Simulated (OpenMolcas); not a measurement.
# H2S (hydrogen sulfide), step by step

Wanted: a single-point energy (HF/aug-cc-pVTZ), then a single-point energy (CASSCF(2,2)/aug-cc-pVTZ), then the energy (CASPT2(2,2)/aug-cc-pVTZ), then a single-point energy, then a single-point energy (SC-NEVPT2(2,2)/aug-cc-pVTZ), then the energy of H2S (hydrogen sulfide). 

The results are computed with OpenMolcas 26.06.

**Experimental background.**

For the gas, Raman spectroscopy puts the symmetric stretch ν₁ at 2602 cm⁻¹ at room temperature, in a natural fluid inclusion that also holds CH₄, CO₂ and N₂ [3]. Infrared absorption of H₂S diluted in SF₆ has its characteristic peak at 2625 cm⁻¹ [2]. The first is assigned to ν₁ but lies roughly 10 cm⁻¹ below the value of the isolated molecule, as expected for a dense gas mixture. The second is a maximum within the rotational structure, not a band origin, and does not separate the symmetric from the antisymmetric stretch.

In ice at 10 K, H₂S formed from SO₂ and H atoms absorbs at 2559 cm⁻¹ [1]. A small band at 1860 cm⁻¹ in the deuterium experiment is assigned to the D–S stretch of solid D₂S [1]. Both belong to molecules with neighbours, which lower the stretching frequency, so the gas values suit a free-molecule calculation better. Harmonic S–H frequencies should be expected roughly 4% above the measured fundamentals.

Photofragment excitation of jet-cooled H₂S in argon gives a single rovibronic line, 0₀₀–1₁₀ (upper–lower), at 71877.7 cm⁻¹, and a feature dominated by 1₁₀–0₀₀ at 71916.5 cm⁻¹ [4]. The rotationless band origin lies between them. These lines test energy differences between specific levels, not a vertical excitation energy.

Sources

[1] "Chemical pathways of SO2 with hydrogen atoms on interstellar ice analogues" (2024, arXiv:2411.09129)
[2] "Electrochemical and Infrared Absorption Spectroscopy Detection of SF6 Decomposition Products" (2017, doi:10.3390/s17112627)
[3] "Phase transitions in natural C-O-H-N-S fluid inclusions - implications for gas mixtures and the behavior of solid H2S at low temperatures" (2021, doi:10.1038/s41467-021-27269-6)
[4] "Rotational and nuclear-spin level dependent photodissociation dynamics of H2S" (2021, doi:10.1038/s41467-021-24782-6)

The runs below aren't set against these values.

### Step 1. The system as given

H2S: 3 atoms, total charge 0, spin state singlet. SMILES: `S`. The S1–H3 distance was set to 1.744 Å, away from the relaxed value.

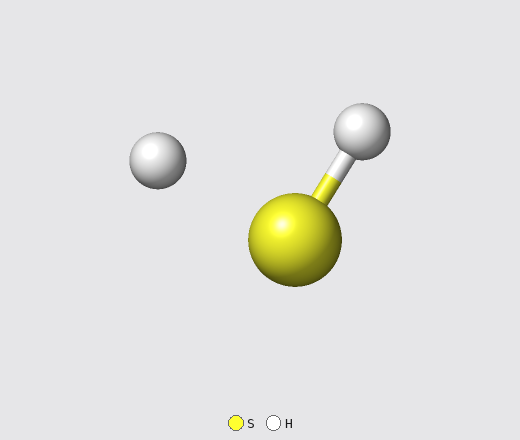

The structure, seen from a chosen angle (sulfur yellow, hydrogen white).

### Step 2. The energy at HF/aug-cc-pVTZ (run 1)

Input file step1.input:

```
&GATEWAY
 BasLib = $CurrDir
 Coord
 3
 angstrom
 S        0.822132      -0.149665       0.438938
 H        0.424532       1.128635       0.357438
 H       -0.593400      -0.717100      -0.406300
 Basis = aug-cc-pVTZ
 Group = NoSym

&SEWARD

&SCF
 PrOrbitals = 1 2
```

The basis set aug-cc-pVTZ is read from a file made from the Basis Set Exchange's data (not shown).

On the command line:

```
$ export MOLCAS_MEM=1860
$ pymolcas step1.input > step1.log
```

Standard output, shortened:

```text
--- Start Module: gateway ---
[...]
--- Stop Module: gateway /rc=_RC_ALL_IS_WELL_ ---
--- Start Module: seward ---
[...]
      Basis functions           96
--- Stop Module: seward /rc=_RC_ALL_IS_WELL_ ---
[...]
--- Start Module: scf ---
[...]
       Convergence after  10 Iterations
[...]
::    Total SCF energy                               -398.6641389506
[...]
      Total spin, S                                     0.0000000000
[...]
      Total electronic charge=   18.000000
      Total            charge=   -0.000000
[...]
      Dipole Moment (debye):
      Origin of the operator (angstrom)=    0.7684   -0.1286    0.4115
                   X= -8.1005E-01               Y=  5.4380E-01               Z= -3.8951E-01           Total=  1.0505E+00
      Quadrupole Moment (debye*angstrom):
[...]
--- Stop Module: scf /rc=_RC_ALL_IS_WELL_ ---
[...]
```

Wall time 7.2 s (1 thread of Arm Neoverse V1, shared host); peak memory 0.53 GiB.

### Step 3. The energy at CASSCF(2,2)/aug-cc-pVTZ (run 2)

Input file step2.input:

```
* H2S CASSCF
&GATEWAY
BASLIB = $CurrDir
COORD
3
angstrom
S        0.822132      -0.149665       0.438938
H        0.424532       1.128635       0.357438
H       -0.593400      -0.717100      -0.406300
BASIS = aug-cc-pVTZ
GROUP = NoSym
&SEWARD
&RASSCF
FILEORB = $CurrDir/step1.ScfOrb
SPIN = 1
NACTEL = 2 0 0
INACTIVE = 8
RAS2 = 2
ORBLISTING = NoCore
ORBAPPEAR = Compact
```

The basis set aug-cc-pVTZ is read from a file made from the Basis Set Exchange's data (not shown).

On the command line:

```
$ export MOLCAS_MEM=1860
$ pymolcas step2.input > step2.log
```

Standard output, shortened:

```text
--- Start Module: gateway ---
[...]
--- Stop Module: gateway /rc=_RC_ALL_IS_WELL_ ---
--- Start Module: seward ---
[...]
      Basis functions           96
--- Stop Module: seward /rc=_RC_ALL_IS_WELL_ ---
[...]
--- Start Module: rasscf ---
[...]
      Number of active orbitals                  2
[...]
      Spin quantum number                      0.0
[...]
      Active orbitals                            2
[...]
      Number of CSFs                             3
[...]
      Number of root(s) required                 1
[...]
      Convergence after 14 iterations
[...]
      printout of CI-coefficients larger than  0.05 for root  1
      energy=    -398.673462
      conf/sym  11     Coeff  Weight
             1  20   0.99548 0.99097
             3  02  -0.09501 0.00903
      Natural orbitals and occupation numbers for root  1
      sym 1:   1.981946   0.018054
      ************************************************************************************************************************
      *                                                    Final results                                                     *
[...]
::    RASSCF root number  1 Total energy:   -398.67346181
[...]
      Total electronic charge=   18.000000
      Total            charge=   -0.000000
[...]
      Dipole Moment (debye):
      Origin of the operator (angstrom)=    0.7684   -0.1286    0.4115
                   X= -8.0855E-01               Y=  5.4915E-01               Z= -3.8810E-01           Total=  1.0516E+00
      Quadrupole Moment (debye*angstrom):
[...]
--- Stop Module: rasscf /rc=_RC_ALL_IS_WELL_ ---
[...]
```

Run time: 12 s. Hardware: 1 thread of Arm Neoverse V1, shared host; peak memory 0.53 GiB.

### Step 4. A single-point energy at CASPT2(2,2)/aug-cc-pVTZ (run 3)

Input file step3.inp:

```
* H2S CASPT2

&gateway
 baslib
 $CurrDir
 coord
 3
 angstrom
 S        0.822132      -0.149665       0.438938
 H        0.424532       1.128635       0.357438
 H       -0.593400      -0.717100      -0.406300
 basis
 aug-cc-pVTZ
 group
 NoSym

&seward

&rasscf
 fileorb
 $CurrDir/step2.RasOrb
 spin
 1
 nactel
 2 0 0
 inactive
 8
 ras2
 2
 orblisting
 NoCore
 orbappear
 Compact

&caspt2
 ipea
 0.25
 imaginary
 0.1
 frozen
 5
```

The basis set aug-cc-pVTZ is read from a file made from the Basis Set Exchange's data (not shown).

On the command line:

```
$ export MOLCAS_MEM=1860
$ pymolcas step3.inp > step3.log
```

Standard output, shortened:

```text
--- Start Module: gateway ---
[...]
--- Stop Module: gateway /rc=_RC_ALL_IS_WELL_ ---
[...]
      Basis functions           96
[...]
--- Start Module: rasscf ---
[...]
      Number of active orbitals                  2
[...]
      Spin quantum number                      0.0
[...]
      Active orbitals                            2
[...]
      Number of CSFs                             3
[...]
      Number of root(s) required                 1
[...]
      Convergence after  4 iterations
[...]
      printout of CI-coefficients larger than  0.05 for root  1
      energy=    -398.673462
      conf/sym  11     Coeff  Weight
             1  20   0.99548 0.99097
             3  02  -0.09501 0.00903
      Natural orbitals and occupation numbers for root  1
      sym 1:   1.981947   0.018053
      ************************************************************************************************************************
      *                                                    Final results                                                     *
[...]
::    RASSCF root number  1 Total energy:   -398.67346181
[...]
      Total electronic charge=   18.000000
      Total            charge=   -0.000000
[...]
      Dipole Moment (debye):
      Origin of the operator (angstrom)=    0.7684   -0.1286    0.4115
                   X= -8.0855E-01               Y=  5.4915E-01               Z= -3.8810E-01           Total=  1.0516E+00
      Quadrupole Moment (debye*angstrom):
[...]
--- Stop Module: rasscf /rc=_RC_ALL_IS_WELL_ ---
[...]
--- Start Module: caspt2 ---
[...]
 ###    WARNING: User changed nr of frozen orbitals.                         ###
 ###############################################################################
[...]
      E2 (Variational):          -0.1893680436
      Total energy:            -398.8628298557
[...]
      Reference weight:           0.92460
[...]
::    CASPT2 Root  1     Total energy:   -398.86282986
[...]
--- Stop Module: caspt2 /rc=_RC_ALL_IS_WELL_ ---
[...]
```

Wall time 8.7 s (1 thread of Arm Neoverse V1, shared host); peak memory 0.53 GiB.

### Step 5. A single-point energy at CASPT2[IPEA 0](2,2)/aug-cc-pVTZ (run 4)

Input file step4.input:

```
* H2S CASPT2
&GATEWAY
BasLib=$CurrDir
Coord
3
angstrom
S        0.822132      -0.149665       0.438938
H        0.424532       1.128635       0.357438
H       -0.593400      -0.717100      -0.406300
Basis=aug-cc-pVTZ
Group=NoSym
&SEWARD
&RASSCF
FileOrb=$CurrDir/step2.RasOrb
Spin=1
Nactel=2 0 0
Inactive=8
Ras2=2
OrbListing=NoCore
OrbAppear=Compact
&CASPT2
IPEA=0
Imaginary=0.1
Frozen=5
```

The basis set aug-cc-pVTZ is read from a file made from the Basis Set Exchange's data (not shown).

On the command line:

```
$ export MOLCAS_MEM=1860
$ pymolcas step4.input > step4.log
```

Standard output, shortened:

```text
--- Start Module: gateway ---
[...]
--- Stop Module: gateway /rc=_RC_ALL_IS_WELL_ ---
[...]
      Basis functions           96
[...]
--- Start Module: rasscf ---
[...]
      Number of active orbitals                  2
[...]
      Spin quantum number                      0.0
[...]
      Active orbitals                            2
[...]
      Number of CSFs                             3
[...]
      Number of root(s) required                 1
[...]
      Convergence after  4 iterations
[...]
      printout of CI-coefficients larger than  0.05 for root  1
      energy=    -398.673462
      conf/sym  11     Coeff  Weight
             1  20   0.99548 0.99097
             3  02  -0.09501 0.00903
      Natural orbitals and occupation numbers for root  1
      sym 1:   1.981947   0.018053
      ************************************************************************************************************************
      *                                                    Final results                                                     *
[...]
::    RASSCF root number  1 Total energy:   -398.67346181
[...]
      Total electronic charge=   18.000000
      Total            charge=   -0.000000
[...]
      Dipole Moment (debye):
      Origin of the operator (angstrom)=    0.7684   -0.1286    0.4115
                   X= -8.0855E-01               Y=  5.4915E-01               Z= -3.8810E-01           Total=  1.0516E+00
      Quadrupole Moment (debye*angstrom):
[...]
--- Stop Module: rasscf /rc=_RC_ALL_IS_WELL_ ---
[...]
--- Start Module: caspt2 ---
[...]
 ###    WARNING: User changed nr of frozen orbitals.                         ###
 ###############################################################################
[...]
      E2 (Variational):          -0.1909250470
      Total energy:            -398.8643868592
[...]
      Reference weight:           0.92325
[...]
::    CASPT2 Root  1     Total energy:   -398.86438686
[...]
--- Stop Module: caspt2 /rc=_RC_ALL_IS_WELL_ ---
[...]
```

Wall time 8.7 s (1 thread of Arm Neoverse V1, shared host); peak memory 0.53 GiB.

### Step 6. The energy at SC-NEVPT2(2,2)/aug-cc-pVTZ (run 5)

Input file step5.input:

```
* H2S NEVPT2

&gateway
 baslib = $CurrDir
 coord
 3
 angstrom
 S        0.822132      -0.149665       0.438938
 H        0.424532       1.128635       0.357438
 H       -0.593400      -0.717100      -0.406300
 basis = aug-cc-pVTZ
 group = NoSym

&seward

&rasscf
 fileorb = $CurrDir/step2.RasOrb
 spin = 1
 nactel = 2 0 0
 inactive = 8
 ras2 = 2
 orblisting = NoCore
 orbappear = Compact

&caspt2
 sc-nevpt2
 frozen = 5
```

The basis set aug-cc-pVTZ is read from a file made from the Basis Set Exchange's data (not shown).

On the command line:

```
$ export MOLCAS_MEM=1860
$ pymolcas step5.input > step5.log
```

Standard output, shortened:

```text
--- Start Module: gateway ---
[...]
--- Stop Module: gateway /rc=_RC_ALL_IS_WELL_ ---
[...]
      Basis functions           96
[...]
--- Start Module: rasscf ---
[...]
      Number of active orbitals                  2
[...]
      Spin quantum number                      0.0
[...]
      Active orbitals                            2
[...]
      Number of CSFs                             3
[...]
      Number of root(s) required                 1
[...]
      Convergence after  4 iterations
[...]
      printout of CI-coefficients larger than  0.05 for root  1
      energy=    -398.673462
      conf/sym  11     Coeff  Weight
             1  20   0.99548 0.99097
             3  02  -0.09501 0.00903
      Natural orbitals and occupation numbers for root  1
      sym 1:   1.981947   0.018053
      ************************************************************************************************************************
      *                                                    Final results                                                     *
[...]
::    RASSCF root number  1 Total energy:   -398.67346181
[...]
      Total electronic charge=   18.000000
      Total            charge=   -0.000000
[...]
      Dipole Moment (debye):
      Origin of the operator (angstrom)=    0.7684   -0.1286    0.4115
                   X= -8.0855E-01               Y=  5.4915E-01               Z= -3.8810E-01           Total=  1.0516E+00
      Quadrupole Moment (debye*angstrom):
[...]
--- Stop Module: rasscf /rc=_RC_ALL_IS_WELL_ ---
[...]
--- Start Module: caspt2 ---
[...]
 ###    WARNING: User changed nr of frozen orbitals.                         ###
 ###############################################################################
[...]
      E2 (Variational):          -0.1883417201
[...]
      E2 (Variational):          -0.1883173091
      Total energy:            -398.8617791213
[...]
      Reference weight:           0.92567
[...]
::    SC-NEVPT2 Root  1     Total energy:   -398.86177912
[...]
--- Stop Module: caspt2 /rc=_RC_ALL_IS_WELL_ ---
[...]
```

It took 8.7 s on 1 thread of Arm Neoverse V1, shared host; peak memory 0.53 GiB.

### Step 7. The energy at PC-NEVPT2(2,2)/aug-cc-pVTZ (run 6)

Input file step6.inp:

```
* H2S NEVPT2
&gateway
baslib = $CurrDir
coord
3
angstrom
S        0.822132      -0.149665       0.438938
H        0.424532       1.128635       0.357438
H       -0.593400      -0.717100      -0.406300
basis = aug-cc-pVTZ
group = NoSym
&seward
&rasscf
fileorb = $CurrDir/step2.RasOrb
spin = 1
nactel = 2 0 0
inactive = 8
ras2 = 2
orblisting = NoCore
orbappear = Compact
&caspt2
pc-nevpt2
frozen = 5
```

The basis set aug-cc-pVTZ is read from a file made from the Basis Set Exchange's data (not shown).

On the command line:

```
$ export MOLCAS_MEM=1860
$ pymolcas step6.inp > step6.log
```

Standard output, shortened:

```text
--- Start Module: gateway ---
[...]
--- Stop Module: gateway /rc=_RC_ALL_IS_WELL_ ---
[...]
      Basis functions           96
[...]
--- Start Module: rasscf ---
[...]
      Number of active orbitals                  2
[...]
      Spin quantum number                      0.0
[...]
      Active orbitals                            2
[...]
      Number of CSFs                             3
[...]
      Number of root(s) required                 1
[...]
      Convergence after  4 iterations
[...]
      printout of CI-coefficients larger than  0.05 for root  1
      energy=    -398.673462
      conf/sym  11     Coeff  Weight
             1  20   0.99548 0.99097
             3  02  -0.09501 0.00903
      Natural orbitals and occupation numbers for root  1
      sym 1:   1.981947   0.018053
      ************************************************************************************************************************
      *                                                    Final results                                                     *
[...]
::    RASSCF root number  1 Total energy:   -398.67346181
[...]
      Total electronic charge=   18.000000
      Total            charge=   -0.000000
[...]
      Dipole Moment (debye):
      Origin of the operator (angstrom)=    0.7684   -0.1286    0.4115
                   X= -8.0855E-01               Y=  5.4915E-01               Z= -3.8810E-01           Total=  1.0516E+00
      Quadrupole Moment (debye*angstrom):
[...]
--- Stop Module: rasscf /rc=_RC_ALL_IS_WELL_ ---
[...]
--- Start Module: caspt2 ---
[...]
 ###    WARNING: User changed nr of frozen orbitals.                         ###
 ###############################################################################
[...]
      E2 (Variational):          -0.1883417201
[...]
      E2 (Variational):          -0.1883173091
      Total energy:            -398.8617791213
[...]
      Reference weight:           0.92567
[...]
::    PC-NEVPT2 Root  1     Total energy:   -398.86180353
[...]
--- Stop Module: caspt2 /rc=_RC_ALL_IS_WELL_ ---
[...]
```

Run time: 8.4 s. Hardware: 1 thread of Arm Neoverse V1, shared host; peak memory 0.53 GiB.

### Step 8. Outcome

| quantity | value |
| --- | --- |
| run 1, HF/aug-cc-pVTZ: total energy | -398.66414 Eh |
| run 1, HF/aug-cc-pVTZ: dipole moment | 1.05 D |
| run 1, HF/aug-cc-pVTZ: HOMO energy | -10.51 eV |
| run 1, HF/aug-cc-pVTZ: LUMO energy | 0.59 eV |
| run 1, HF/aug-cc-pVTZ: HOMO–LUMO gap | 11.10 eV |
| run 2, CASSCF(2,2)/aug-cc-pVTZ | no result (a known fault or a wrong state: its values are left out) |
| run 3, CASPT2(2,2)/aug-cc-pVTZ | no result (a known fault or a wrong state: its values are left out) |
| run 4, CASPT2[IPEA 0](2,2)/aug-cc-pVTZ | no result (a known fault or a wrong state: its values are left out) |
| run 5, SC-NEVPT2(2,2)/aug-cc-pVTZ | no result (a known fault or a wrong state: its values are left out) |
| run 6, PC-NEVPT2(2,2)/aug-cc-pVTZ | no result (a known fault or a wrong state: its values are left out) |

What this shows: 5 of the 6 runs ended normally but are set aside, since settings or state are in doubt.
